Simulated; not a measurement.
# Run report: SiNH₇Cl₂O, geometry relaxation

- system: SiNH₇Cl₂O
- method: RKS PBE0-D4/def2-SVP

The input holds or restrains some coordinates. Forces given for the steps count only the free coordinates. Figures and captions count atoms from 1; the log counts them from 0 in places.

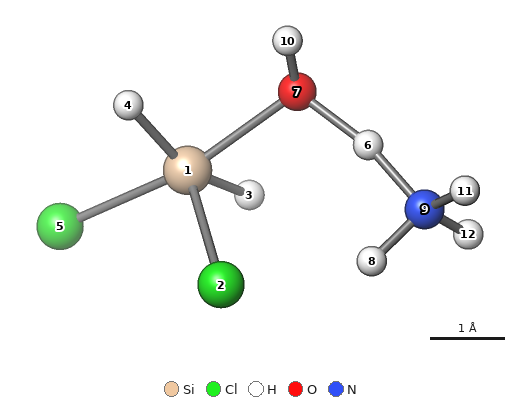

*The structure as given in the input (ball-and-stick view, seen at a tilt; atoms are numbered from 1 in the order of the input).*

## Input file
```yaml
crystal:
  periodic: [false, false, false]
  atoms:
    - {symbol: Si, position_ang: [-0.310200, 0.922200, -1.257400]}
    - {symbol: Cl, position_ang: [-1.762000, 0.624500, 0.239200]}
    - {symbol: H, position_ang: [-0.199000, -0.421000, -1.837800]}
    - {symbol: H, position_ang: [0.140500, 2.290000, -0.963900]}
    - {symbol: Cl, position_ang: [-1.512800, 1.603100, -2.876900]}
    - {symbol: H, position_ang: [0.766600, -0.563000, 0.609200]}
    - {symbol: O, position_ang: [1.153300, 0.306600, -0.223100]}
    - {symbol: H, position_ang: [-0.766800, -0.869200, 1.300800]}
    - {symbol: N, position_ang: [0.167500, -1.311400, 1.388400]}
    - {symbol: H, position_ang: [1.679100, 0.965600, 0.231700]}
    - {symbol: H, position_ang: [0.501600, -1.282700, 2.344600]}
    - {symbol: H, position_ang: [0.142200, -2.264700, 1.045200]}
basis:
  gaussian: {orbitals: def2-SVP}
hamiltonian: {xc: pbe0, dispersion: d4}
relax: {f_tol: 0.04, max_steps: 150, escape_saddle: false, constraints: [{distance: [0, 6]}, {distance: [5, 8]}, {distance: [1, 7]}, {distance: [0, 1]}, {distance: [5, 6]}, {distance: [7, 8]}]}
```

Launched with:
```bash
dft run in.yaml --threads 8 --pin off --events-out ev --progress --plain --max-ram 19148MiB
```

## Log
```
Functional definition: PBE0
  name "PBE0"
  cite "Adamo & Barone, J. Chem. Phys. 110, 6158 (1999) doi:10.1063/1.478522"
  cite "Perdew, Burke & Ernzerhof, Phys. Rev. Lett. 77, 3865 (1996) doi:10.1103/PhysRevLett.77.3865"
  parent pbe
  parameter a = 0.25
  parameter kappa = 0.804
  parameter beta = 0.06672455060314922
  exchange = (1 - a)*pbe_x(kappa = kappa, mu = beta*pi^2/3) + a*exact_x
  correlation = pbe_c(beta = beta)
1203 factors; integrals over basis functions are off by at most 4.6e-4 eV
mean field evaluation 1: about -36542.4098 eV, gradient 5.5e1 eV
mean field evaluation 2: about -36538.5619 eV, gradient 7.1e1 eV
mean field evaluation 4: about -36547.8988 eV, gradient 2.9e0 eV
mean field evaluation 8: about -36547.9336 eV, gradient 8.2e-2 eV
mean field evaluation 16: about -36547.9337 eV, gradient 1.1e-5 eV
mean field -36547.93365819 eV, -1343.1117888594 hartree, gradient 1.1e-5 eV, S^2 0.000000; 0 other end points of the search recorded, 0 dependent functions left out
the calculation of the forces begins
reference -36547.93368381 eV, -1343.1117898008 hartree; 35, 35 occupied and 82, 82 virtual orbitals, 1203 factors
relax step   1: F+E_penalty+E_count = -36548.18061361 eV  Δ(F+E_penalty+E_count) = +0.000e0 eV  max|allowed force component| = 4.807e-1 eV/Å  Δτ_max = 0.0000 Å  (26 SCF iters, accepted)
  distance Si 0 - O 6 held at 1.894880 Å   reaction = -5.1858e-2 eV/Å
  distance H 5 - N 8 held at 1.235385 Å   reaction = +1.7377e-1 eV/Å
  distance Cl 1 - H 7 held at 2.085319 Å   reaction = -3.1799e-1 eV/Å
  distance Si 0 - Cl 1 held at 2.106219 Å   reaction = -6.0510e-1 eV/Å
  distance H 5 - O 6 held at 1.264304 Å   reaction = +6.3842e-1 eV/Å
  distance H 7 - N 8 held at 1.037367 Å   reaction = -3.9574e-4 eV/Å
these checks for a lower state are left out or cut short: starts, cluster_reference, orbital_swaps, neighbouring_geometries, increment
1203 factors; integrals over basis functions are off by at most 4.8e-4 eV
mean field -36548.01269678 eV, -1343.1146934739 hartree, gradient 1.1e-5 eV, S^2 0.000000; 0 other end points of the search recorded, 0 dependent functions left out
the calculation of the forces begins
reference -36548.01272243 eV, -1343.1146944165 hartree; 35, 35 occupied and 82, 82 virtual orbitals, 1203 factors
relax step   2: F+E_penalty+E_count = -36548.25924884 eV  Δ(F+E_penalty+E_count) = -7.864e-2 eV  max|allowed force component| = 2.505e-1 eV/Å  Δτ_max = 0.1259 Å  (29 SCF iters, accepted)
  distance Si 0 - O 6 held at 1.894880 Å   reaction = -2.5163e-1 eV/Å
  distance H 5 - N 8 held at 1.235385 Å   reaction = +8.1593e-3 eV/Å
  distance Cl 1 - H 7 held at 2.085319 Å   reaction = -3.6200e-1 eV/Å
  distance Si 0 - Cl 1 held at 2.106219 Å   reaction = -8.7792e-1 eV/Å
  distance H 5 - O 6 held at 1.264304 Å   reaction = +6.4219e-1 eV/Å
  distance H 7 - N 8 held at 1.037367 Å   reaction = -1.3566e-1 eV/Å
these checks for a lower state are left out or cut short: starts, cluster_reference, orbital_swaps, neighbouring_geometries, increment
1203 factors; integrals over basis functions are off by at most 5.0e-4 eV
mean field -36548.04175698 eV, -1343.1157614167 hartree, gradient 7.6e-6 eV, S^2 0.000000; 0 other end points of the search recorded, 0 dependent functions left out
the calculation of the forces begins
reference -36548.04178273 eV, -1343.1157623627 hartree; 35, 35 occupied and 82, 82 virtual orbitals, 1203 factors
relax step   3: F+E_penalty+E_count = -36548.28792106 eV  Δ(F+E_penalty+E_count) = -2.867e-2 eV  max|allowed force component| = 2.533e-1 eV/Å  Δτ_max = 0.1098 Å  (29 SCF iters, accepted)
  distance Si 0 - O 6 held at 1.894880 Å   reaction = -3.4272e-1 eV/Å
  distance H 5 - N 8 held at 1.235385 Å   reaction = -1.9132e-1 eV/Å
  distance Cl 1 - H 7 held at 2.085319 Å   reaction = -4.5388e-1 eV/Å
  distance Si 0 - Cl 1 held at 2.106219 Å   reaction = -9.4966e-1 eV/Å
  distance H 5 - O 6 held at 1.264304 Å   reaction = +4.0441e-1 eV/Å
  distance H 7 - N 8 held at 1.037367 Å   reaction = -2.3781e-1 eV/Å
these checks for a lower state are left out or cut short: starts, cluster_reference, orbital_swaps, neighbouring_geometries, increment
1203 factors; integrals over basis functions are off by at most 5.1e-4 eV
mean field evaluation 32: about -36548.0383 eV, gradient 1.8e-1 eV
mean field -36548.05662177 eV, -1343.1163076874 hartree, gradient 1.7e-5 eV, S^2 0.000000; 0 other end points of the search recorded, 0 dependent functions left out
the calculation of the forces begins
reference -36548.05664739 eV, -1343.1163086290 hartree; 35, 35 occupied and 82, 82 virtual orbitals, 1203 factors
relax step   4: F+E_penalty+E_count = -36548.30349231 eV  Δ(F+E_penalty+E_count) = -1.557e-2 eV  max|allowed force component| = 5.096e-1 eV/Å  Δτ_max = 0.1952 Å  (28 SCF iters, accepted)
  distance Si 0 - O 6 held at 1.894880 Å   reaction = -5.6090e-1 eV/Å
  distance H 5 - N 8 held at 1.235385 Å   reaction = -4.3068e-1 eV/Å
  distance Cl 1 - H 7 held at 2.085319 Å   reaction = -4.2181e-1 eV/Å
  distance Si 0 - Cl 1 held at 2.106219 Å   reaction = -9.2773e-1 eV/Å
  distance H 5 - O 6 held at 1.264304 Å   reaction = +6.9960e-2 eV/Å
  distance H 7 - N 8 held at 1.037367 Å   reaction = -3.2786e-1 eV/Å
these checks for a lower state are left out or cut short: starts, cluster_reference, orbital_swaps, neighbouring_geometries, increment
1203 factors; integrals over basis functions are off by at most 4.7e-4 eV
mean field -36548.08053144 eV, -1343.1171863517 hartree, gradient 1.8e-5 eV, S^2 0.000000; 0 other end points of the search recorded, 0 dependent functions left out
the calculation of the forces begins
reference -36548.08055723 eV, -1343.1171872995 hartree; 35, 35 occupied and 82, 82 virtual orbitals, 1203 factors
relax step   5: F+E_penalty+E_count = -36548.32817933 eV  Δ(F+E_penalty+E_count) = -2.469e-2 eV  max|allowed force component| = 2.105e-1 eV/Å  Δτ_max = 0.1999 Å  (28 SCF iters, accepted)
  distance Si 0 - O 6 held at 1.894880 Å   reaction = -3.5178e-1 eV/Å
  distance H 5 - N 8 held at 1.235385 Å   reaction = -3.3001e-1 eV/Å
  distance Cl 1 - H 7 held at 2.085319 Å   reaction = -5.1921e-1 eV/Å
  distance Si 0 - Cl 1 held at 2.106219 Å   reaction = -1.0459e0 eV/Å
  distance H 5 - O 6 held at 1.264304 Å   reaction = +4.0109e-1 eV/Å
  distance H 7 - N 8 held at 1.037367 Å   reaction = -2.1659e-1 eV/Å
these checks for a lower state are left out or cut short: starts, cluster_reference, orbital_swaps, neighbouring_geometries, increment
1203 factors; integrals over basis functions are off by at most 4.7e-4 eV
mean field -36548.08849784 eV, -1343.1174791116 hartree, gradient 1.0e-5 eV, S^2 0.000000; 0 other end points of the search recorded, 0 dependent functions left out
the calculation of the forces begins
reference -36548.08852338 eV, -1343.1174800502 hartree; 35, 35 occupied and 82, 82 virtual orbitals, 1203 factors
relax step   6: F+E_penalty+E_count = -36548.33662434 eV  Δ(F+E_penalty+E_count) = -8.445e-3 eV  max|allowed force component| = 1.628e-1 eV/Å  Δτ_max = 0.0599 Å  (30 SCF iters, accepted)
  distance Si 0 - O 6 held at 1.894880 Å   reaction = -3.5268e-1 eV/Å
  distance H 5 - N 8 held at 1.235385 Å   reaction = -2.3865e-1 eV/Å
  distance Cl 1 - H 7 held at 2.085319 Å   reaction = -3.6555e-1 eV/Å
  distance Si 0 - Cl 1 held at 2.106219 Å   reaction = -9.6472e-1 eV/Å
  distance H 5 - O 6 held at 1.264304 Å   reaction = +3.9369e-1 eV/Å
  distance H 7 - N 8 held at 1.037367 Å   reaction = -1.7789e-1 eV/Å
these checks for a lower state are left out or cut short: starts, cluster_reference, orbital_swaps, neighbouring_geometries, increment
1203 factors; integrals over basis functions are off by at most 4.6e-4 eV
mean field -36548.09375398 eV, -1343.1176722712 hartree, gradient 1.0e-5 eV, S^2 0.000000; 0 other end points of the search recorded, 0 dependent functions left out
the calculation of the forces begins
reference -36548.09377953 eV, -1343.1176732101 hartree; 35, 35 occupied and 82, 82 virtual orbitals, 1203 factors
relax step   7: F+E_penalty+E_count = -36548.34185280 eV  Δ(F+E_penalty+E_count) = -5.228e-3 eV  max|allowed force component| = 2.340e-2 eV/Å  Δτ_max = 0.0455 Å  (29 SCF iters, accepted)
  distance Si 0 - O 6 held at 1.894880 Å   reaction = -3.4202e-1 eV/Å
  distance H 5 - N 8 held at 1.235385 Å   reaction = -2.0086e-1 eV/Å
  distance Cl 1 - H 7 held at 2.085319 Å   reaction = -4.2239e-1 eV/Å
  distance Si 0 - Cl 1 held at 2.106219 Å   reaction = -9.3169e-1 eV/Å
  distance H 5 - O 6 held at 1.264304 Å   reaction = +4.4702e-1 eV/Å
  distance H 7 - N 8 held at 1.037367 Å   reaction = -1.6289e-1 eV/Å
1203 factors; integrals over basis functions are off by at most 4.6e-4 eV
mean field evaluation 64: about -36548.0589 eV, gradient 2.9e0 eV
```

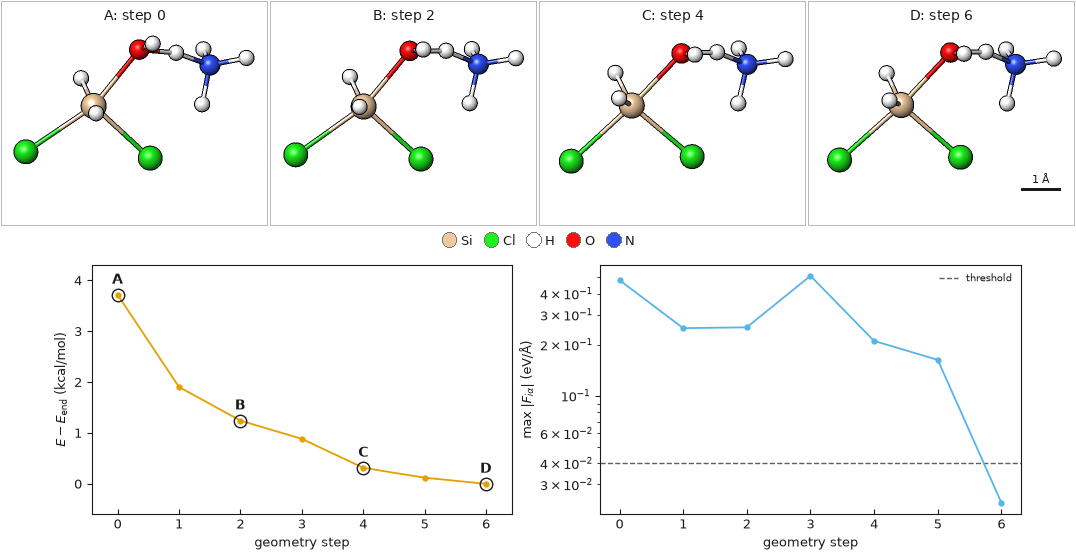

*Frames of the restrained relaxation (ball-and-stick view, seen at a tilt) above the curves, on which the letters mark them (the first geometry is step 0 here and step 1 in the log).*

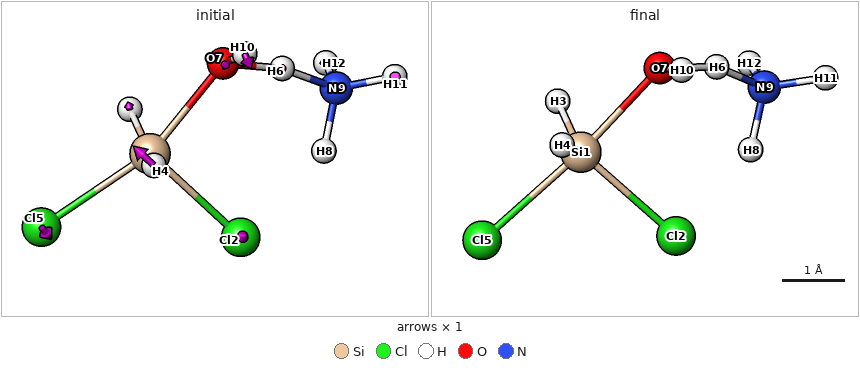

*Before (left) and after (right) the restrained relaxation, at one scale (ball-and-stick view, seen at a tilt). The pink arrows give the displacements, at true length.*

Over 6 geometry steps the energy falls by 3.72 kcal/mol. Largest force component: 0.48 eV/Å at the start, 0.023 eV/Å at the end. The atom that moves furthest after the best rigid fit is H4 (0.48 Å). By element the largest moves are H 0.48 Å, Cl 0.33 Å, O 0.16 Å, N 0.06 Å, Si 0.03 Å. Distances before and after: Si1–Cl5 2.129 → 2.168 Å, Si1–H3 1.467 → 1.489 Å, O7–H10 0.958 → 0.965 Å, N9–H11 1.013 → 1.019 Å. Among the angles that change: H3–Si1–H4 155.2° → 132.8°, Cl2–Si1–H4 101.6° → 114.5°, Cl5–Si1–O7 162.8° → 174.9°. (Atoms are counted from 1 in the order of the input.)

```
mean field -36548.09375398 eV, -1343.1176722712 hartree, gradient 1.0e-5 eV, S^2 0.000000; 1 other end points of the search recorded, 0 dependent functions left out
the calculation of the forces begins
reference -36548.09377953 eV, -1343.1176732101 hartree; 35, 35 occupied and 82, 82 virtual orbitals, 1203 factors
Total energy: -36548.34187835 eV, -1343.1267906735 hartree
Atom 0 at    -0.286723     0.907903    -1.247379 Å, force     0.343286     0.142984    -0.897602 eV/Å
Atom 1 at    -1.655020     0.776273     0.348427 Å, force    -0.801347     0.277287     0.535966 eV/Å
Atom 2 at    -0.054384    -0.420166    -1.879353 Å, force    -0.002673    -0.014793    -0.003406 eV/Å
Atom 3 at     0.423599     2.212770    -1.345880 Å, force     0.014741     0.015441    -0.008953 eV/Å
Atom 4 at    -1.774000     1.490612    -2.713077 Å, force     0.007237    -0.007064     0.004898 eV/Å
Atom 5 at     0.809918    -0.548536     0.684258 Å, force     0.206035     0.463378    -0.405994 eV/Å
Atom 6 at     1.126157     0.397646    -0.092399 Å, force     0.159875    -0.427826     0.473671 eV/Å
Atom 7 at    -0.755915    -0.878615     1.243701 Å, force     0.038336    -0.260419     0.160653 eV/Å
Atom 8 at     0.156957    -1.360085     1.348493 Å, force     0.042897    -0.192139     0.141040 eV/Å
Atom 9 at     1.491038     1.149646     0.389293 Å, force    -0.003592     0.012591     0.012044 eV/Å
Atom 10 at     0.405803    -1.438793     2.333182 Å, force    -0.003543    -0.004671    -0.002974 eV/Å
Atom 11 at     0.112570    -2.288656     0.930737 Å, force    -0.001251    -0.004771    -0.009343 eV/Å
Dipole moment:     0.811390    -1.021287     1.523081 e Å
```

## Trajectory as extended XYZ (Å, eV, eV/Å), 7 frames, from step=1 to step=7
```
12
Properties=species:S:1:pos:R:3:forces:R:3 step=1 energy=-36548.18061
Si   -0.3102    0.9222   -1.2574    0.0978  -0.0108  -0.1059
Cl   -1.7620    0.6245    0.2392   -0.9468   0.1629   0.5513
H    -0.1990   -0.4210   -1.8378    0.1765  -0.3807  -0.3348
H     0.1405    2.2900   -0.9639    0.4807   0.3411  -0.0648
Cl   -1.5128    1.6031   -2.8769   -0.2378   0.1583  -0.3481
H     0.7666   -0.5630    0.6092    0.3558   0.2621  -0.3038
O     1.1533    0.3066   -0.2231   -0.0895  -0.6053   0.2912
H    -0.7668   -0.8692    1.3008    0.0551  -0.2304   0.1480
N     0.1675   -1.3114    1.3884    0.0337   0.1864  -0.1831
H     1.6791    0.9656    0.2317    0.0850   0.4233   0.1409
H     0.5016   -1.2827    2.3446    0.0303  -0.0513   0.2212
H     0.1422   -2.2647    1.0452   -0.0408  -0.2556  -0.0121
12
Properties=species:S:1:pos:R:3:forces:R:3 step=2 energy=-36548.25925
Si   -0.3364    0.8983   -1.2270    0.5391   0.4314  -0.7005
Cl   -1.7949    0.6458    0.2714   -0.6929   0.1759   0.4423
H    -0.2042   -0.4429   -1.8546    0.0917  -0.0952  -0.0040
H     0.2494    2.2588   -1.0189   -0.0097   0.0099  -0.1169
Cl   -1.5449    1.6023   -2.8634   -0.1543   0.0397  -0.0375
H     0.8048   -0.5703    0.6147    0.3018   0.3665  -0.3360
O     1.1529    0.3289   -0.2031    0.0280  -0.5659   0.6307
H    -0.7486   -0.8614    1.2624    0.0274  -0.2368   0.2020
N     0.1772   -1.3162    1.3735    0.0938  -0.1017  -0.0114
H     1.6231    1.0308    0.2671   -0.1532   0.0599  -0.1144
H     0.4813   -1.2992    2.3451   -0.0460  -0.0283   0.0134
H     0.1403   -2.2750    1.0328   -0.0256  -0.0554   0.0323
12
Properties=species:S:1:pos:R:3:forces:R:3 step=3 energy=-36548.28792
Si   -0.3301    0.9064   -1.2342    0.5738   0.3615  -0.8904
Cl   -1.7611    0.6693    0.2930   -0.7240   0.2556   0.3999
H    -0.1722   -0.4491   -1.8497   -0.0109   0.1152  -0.0318
H     0.2966    2.2737   -1.1169   -0.0597  -0.2533  -0.0202
Cl   -1.5930    1.6080   -2.8505   -0.0748  -0.0903   0.1204
H     0.8188   -0.5819    0.6300    0.1718   0.4347  -0.3562
O     1.1363    0.3376   -0.1776    0.1937  -0.1936   0.6938
H    -0.7432   -0.8716    1.2614    0.0492  -0.2247   0.1807
N     0.1788   -1.3340    1.3723    0.1263  -0.2713   0.1204
H     1.5670    1.0685    0.2951   -0.1701  -0.1708  -0.1736
H     0.4706   -1.3337    2.3504   -0.0646  -0.0113  -0.0812
H     0.1315   -2.2932    1.0268   -0.0107   0.0484   0.0383
12
Properties=species:S:1:pos:R:3:forces:R:3 step=4 energy=-36548.30349
Si   -0.2866    0.9148   -1.2469    0.2455   0.2476  -1.0356
Cl   -1.6993    0.7340    0.3047   -0.6926   0.2313   0.5434
H    -0.1086   -0.4347   -1.8881    0.0601   0.2659   0.0546
H     0.4019    2.2701   -1.2197   -0.2376  -0.4360  -0.1477
Cl   -1.7483    1.5257   -2.7656    0.2997  -0.0084   0.2286
H     0.8367   -0.5840    0.6557    0.0574   0.4710  -0.3392
O     1.1398    0.3586   -0.1304    0.3415   0.2115   0.7038
H    -0.7452   -0.8742    1.2275    0.0310  -0.1953   0.1781
N     0.1678   -1.3493    1.3579    0.1651  -0.4767   0.2921
H     1.5087    1.1232    0.3546   -0.1982  -0.5096  -0.2787
H     0.4189   -1.3777    2.3508   -0.0854   0.0320  -0.2355
H     0.1143   -2.3066    0.9995    0.0134   0.1666   0.0361
12
Properties=species:S:1:pos:R:3:forces:R:3 step=5 energy=-36548.32818
Si   -0.2990    0.9154   -1.2561    0.6166   0.2742  -0.9102
Cl   -1.6401    0.7656    0.3611   -0.9125   0.3191   0.4831
H    -0.0271   -0.3720   -1.9338   -0.0482  -0.2045  -0.0111
H     0.4707    2.1864   -1.3877   -0.1131   0.0579   0.0242
Cl   -1.7954    1.5134   -2.6913   -0.0985   0.0396  -0.0012
H     0.7946   -0.5532    0.6864    0.2447   0.5455  -0.3963
O     1.1008    0.3976   -0.0886    0.3255  -0.3342   0.6116
H    -0.7660   -0.9106    1.2412    0.0752  -0.2557   0.1862
N     0.1572   -1.3681    1.3617    0.0271  -0.3391   0.1984
H     1.4676    1.1569    0.3887   -0.0911  -0.1925  -0.0831
H     0.4009   -1.4221    2.3520   -0.0327   0.0260  -0.1122
H     0.1360   -2.3091    0.9664    0.0069   0.0637   0.0107
12
Properties=species:S:1:pos:R:3:forces:R:3 step=6 energy=-36548.33662
Si   -0.2830    0.9012   -1.2494    0.3900   0.3251  -0.9229
Cl   -1.6711    0.7548    0.3278   -0.7245   0.2128   0.6095
H    -0.0443   -0.4127   -1.9046   -0.0079  -0.0393   0.0000
H     0.4236    2.2119   -1.3608    0.0473  -0.0735   0.0738
Cl   -1.7778    1.5246   -2.6830   -0.0625  -0.0306  -0.1311
H     0.8108   -0.5558    0.6812    0.2158   0.4616  -0.3705
O     1.1301    0.3893   -0.0955    0.1151  -0.3228   0.5088
H    -0.7559   -0.8831    1.2378    0.0199  -0.2516   0.1718
N     0.1582   -1.3593    1.3555    0.0643  -0.2562   0.1565
H     1.4872    1.1459    0.3895   -0.0387  -0.0836  -0.0472
H     0.4031   -1.4186    2.3437   -0.0156   0.0116  -0.0486
H     0.1191   -2.2982    0.9580   -0.0032   0.0466  -0.0001
12
Properties=species:S:1:pos:R:3:forces:R:3 step=7 energy=-36548.34185
Si   -0.2867    0.9079   -1.2474    0.3433   0.1430  -0.8976
Cl   -1.6550    0.7763    0.3484   -0.8013   0.2773   0.5360
H    -0.0544   -0.4202   -1.8794   -0.0027  -0.0148  -0.0034
H     0.4236    2.2128   -1.3459    0.0147   0.0154  -0.0090
Cl   -1.7740    1.4906   -2.7131    0.0072  -0.0071   0.0049
H     0.8099   -0.5485    0.6843    0.2060   0.4634  -0.4060
O     1.1262    0.3976   -0.0924    0.1599  -0.4278   0.4737
H    -0.7559   -0.8786    1.2437    0.0383  -0.2604   0.1607
N     0.1570   -1.3601    1.3485    0.0429  -0.1921   0.1410
H     1.4910    1.1496    0.3893   -0.0036   0.0126   0.0120
H     0.4058   -1.4388    2.3332   -0.0035  -0.0047  -0.0030
H     0.1126   -2.2887    0.9307   -0.0013  -0.0048  -0.0093
```

## Summary

- outcome: converged under the restraints of the input
- total energy: −36548.3419 eV
- mean-field energy: −36548.0938 eV
- dispersion energy: −0.2481 eV
- SCF solution under orbital rotations: stable
- largest force (length of the vector) at the end, held atoms and coordinates included: 1.003 eV/Å
- dipole moment: 9.63 D
- hardware: 8 threads of Arm Neoverse V2, 23 GiB of memory available, shared host
- wall time: 9.5 s (CPU time 57 s)
- peak memory: 0.28 GiB
